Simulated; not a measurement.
**C (Fd-3m): projected density of states from a Python script**

Wanted for C (Fd-3m): a projected density of states.

All numbers are computed with an electronic-structure code, driven from Python. Level of theory: DFT PBE, plane waves, PAW.

**What was measured.**

“Fermi level pinning by defects can explain the large reported carbon 1s binding energy variations in diamond”, 2019, arxiv:1902.02958 quotes, for a bulk crystal of C: band gap 5.5 eV.

The results are compared with them further down.

## 1. The structure

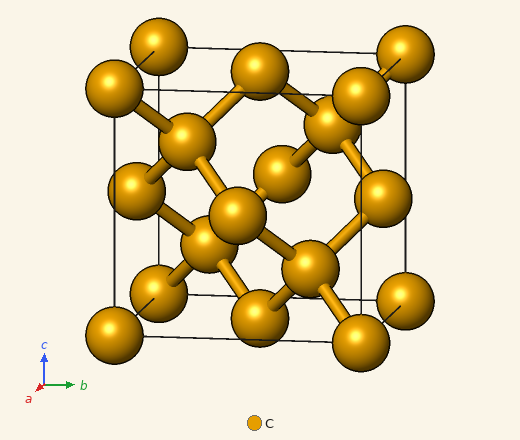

The structure that the script starts from, seen slightly off an axis (carbon amber). The cell is the conventional one. Atoms on cell faces are repeated.

No structure file is read: the coordinates are typed or built in the script.

## 2. The script

File pdos_c.py:

```python
"""Projected density of states of C."""

import warnings

import dft
import numpy as np

FUNCTIONAL = "pbe"
SMEARING = "fixed"
EXTRA_BANDS = 10


def main() -> None:
    warnings.simplefilter("ignore", dft.DeckWarning)

    crystal = (
        dft.Lattice.of((0.0, 1.78337, 1.78337), (1.78337, 0.0, 1.78337), (1.78337, 1.78337, 0.0))
        .atom("C", (0.0, 0.0, 0.0))
        .atom("C", (0.25, 0.25, 0.25))
    )

    model = (
        crystal.calculation()
        .functional(FUNCTIONAL)
        .basis(21 * dft.Ha)
        .occupations(SMEARING)
        .kpoints(10)
        .scf(extra_bands=EXTRA_BANDS)
        .density_of_states(projected=True, energy_step=0.1)
    )
    def show(event):
        row = event["data"]
        if event["event"] == "scf_iter" and row.get("harris_foulkes_ev") is not None:
            print(f"  iteration {row['iter']:3d}  Harris-Foulkes {row['harris_foulkes_ev']:.5f} eV  residual {row['dr2_ev']:.2e}")


    out = model.session().plan().execute(on_event=show)
    data = out.report

    dos = out.density_of_states()
    energy = np.asarray(dos.energies_ev) - dos.fermi_ev
    curves = {}
    for site in out.projected_density_of_states().sites:
        for shell in site.shells:
            weight = sum(np.sum(curve.g_bin_mean_per_ev, axis=0) for curve in shell.curves)
            name = f"{site.species} {shell.label}"
            curves[name] = curves.get(name, 0) + weight

    step = energy[1] - energy[0]
    windows = [(-8, -4), (-4, 0), (0, 4)]
    print("states by shell in windows of E - E_F (eV):", windows)
    for name, g in curves.items():
        print(f"{name:8s}", " ".join(f"{step * g[(energy >= a) & (energy < b)].sum():8.3f}" for a, b in windows))
    filled = (energy < 0) & (energy > -8)
    for name, g in curves.items():
        if g[filled].sum() * step > 0.5:
            print(f"centre of {name}: {np.average(energy[filled], weights=g[filled]):.2f} eV")


if __name__ == "__main__":
    main()
```

## 3. The run

Run with:

```
$ python pdos_c.py
```

Output:

```text
  iteration   1  Harris-Foulkes -501.62229 eV  residual 9.22e-05
  iteration   2  Harris-Foulkes -501.62229 eV  residual 2.84e-05
  iteration   3  Harris-Foulkes -501.62234 eV  residual 5.75e-06
  iteration   4  Harris-Foulkes -501.62234 eV  residual 1.10e-06
  iteration   5  Harris-Foulkes -501.62234 eV  residual 3.86e-10
  iteration   6  Harris-Foulkes -501.62234 eV  residual 4.85e-11
states by shell in windows of E - E_F (eV): [(-8, -4), (-4, 0), (0, 4)]
C 2S        0.208    0.041    0.000
C 2P        2.531    1.371    0.000
centre of C 2P: -4.79 eV
```

Run time: 1 s. Hardware: 1 thread of Intel Xeon 6975P-C (Granite Rapids), shared host; peak memory 0.33 GiB.

## 4. The run's own record

The report of the run holds:

```
                                                                  item       value
                                                     SCF cycles in all           6
                                                       k-points solved          47
                                                           plane waves         339
                                                                 bands          14
                                                     valence electrons           8
                                                      free energy (eV)  -501.62234
                                                      Fermi level (eV)      13.313
lowest empty less highest filled level on the mesh, by band count (eV)       4.180
```

## 5. The density of states that the run wrote

From dos.tsv among the run's results, states per cell in windows of 2 eV from the Fermi level (on a coarse mesh the curve is spiky, and it ends where the bands solved end):

```
from  to  states
 -10  -8    0.76
  -8  -6    1.26
  -6  -4    1.49
  -4  -2    1.12
  -2   0    0.29
   0   2    0.00
   2   4    0.00
   4   6    0.40
   6   8    1.41
```

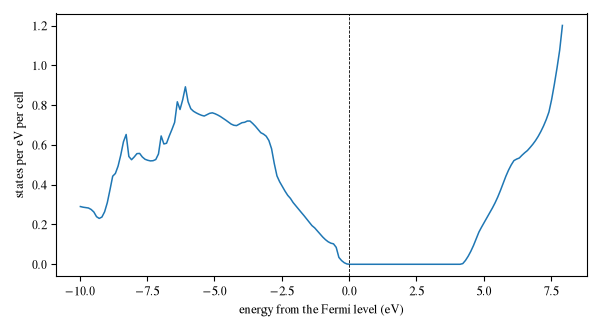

Density of states.

## 6. Results

```
       quantity                             value
    free energy  -501.6223 eV (-250.8112 eV/atom)
gap on the mesh                           4.18 eV
```

**Reading.** On the mesh the gap is 4.18 eV; the true edges may lie between its points. Against the measured gap of C, 5.5 eV (quoted in “Fermi level pinning by defects can explain the large reported carbon 1s binding energy variations in diamond”, 2019, arxiv:1902.02958), the calculated 4.18 eV is off by -24.0 %. 2 values of this kind are on record in papers (5.47 to 5.5 eV); this one was drawn at random among those near their median. Semilocal functionals underestimate gaps, which is the main cause of such a shortfall; excitons and temperature, left out, lower measured gaps and so can't explain it. Reading the output:
- The Fermi level of a run with fixed occupations marks the highest occupied state on its mesh, not mid-gap.
- The crystal has a gap of about 4.18 eV on the mesh; bins of finite width blur the band edges.
- Curves are summed over the cell's atoms. Only shells that the potentials hold have channels, so projections don't add up to the total, least of all where a shell is missing (p of most metals); heights and places of peaks move with the mesh.
- The density of states is complete only as far up as bands were computed.
- A band centre counts only the states inside the window taken.
